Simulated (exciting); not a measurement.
Two BSE runs for the Sr L₃ edge of SrHfO3, space group Pm-3m. Run A: exciting, all-electron LAPW+lo, LDA, exchange and screened direct term (singlet BSE), 3×3×3 shifted k points, 35 conduction bands, |G+q| up to 3 bohr⁻¹ (2 in the exchange term), full RPA screening with nempty = 61, Lorentzian half width 0.69 eV. Run B has a fault in its input.

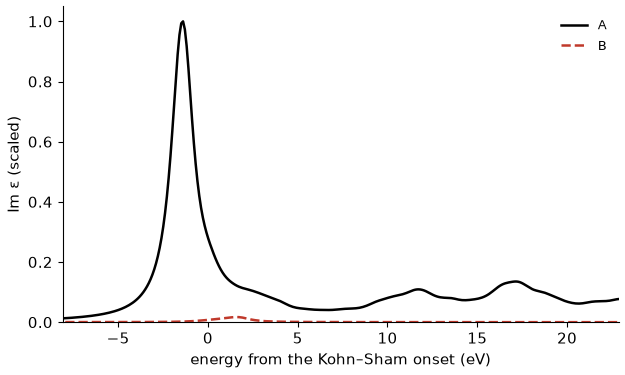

Energy from the Kohn–Sham onset, core level to the lowest empty state found on the meshes used; one zero for both, scaled to A's maximum.

What most likely went wrong in run B?

Far too few conduction bands in the BSE (conduction bands from 35 to 1). The spectrum differs from run A by 99 % r.m.s. The highest maximum lies at 1.6 eV (0.02), against -1.4 eV (1.00). The first bright state moves from -1.59 to -0.38 eV. Transitions to the missing bands are absent and can't mix into the lines that are left. Other settings could leave a like mark; this is the change that was made.

Wall times in the study that this comes from, which may hold more runs than are used here (exciting, LDA, LAPW, SrHfO3, 5 atoms), on shared hosts:

| run | k-mesh | empty bands | hardware | runs | wall time |
| --- | --- | --- | --- | --- | --- |
| SCF | 4×4×4 | – | 2 MPI ranks of Arm Neoverse V1 | 3 | 1.7 min each |
| core-level BSE | 3×3×3 | 35 | 2 MPI ranks of Arm Neoverse V1 | 2 | 17 to 18 min each |
| independent-particle core spectrum, from stored matrix elements | 3×3×3 | 35 | 2 threads of Arm Neoverse V1 | 1 | 3 s |
| core-level BSE without the direct term, from stored matrix elements | 3×3×3 | 35 | 2 threads of Arm Neoverse V1 | 1 | 58 s |
| core-level BSE, from stored matrix elements (altered settings) | 3×3×3 | 1 | 2 MPI ranks of Arm Neoverse V1 | 1 | 1.8 min |

Each time is that of one step. Some steps read the files of earlier runs, which need not all be listed here.

[Hosts, paths, dates, database ids (printed as entryN), source tags and the programs' standing remarks are cut or masked in the printed files.]
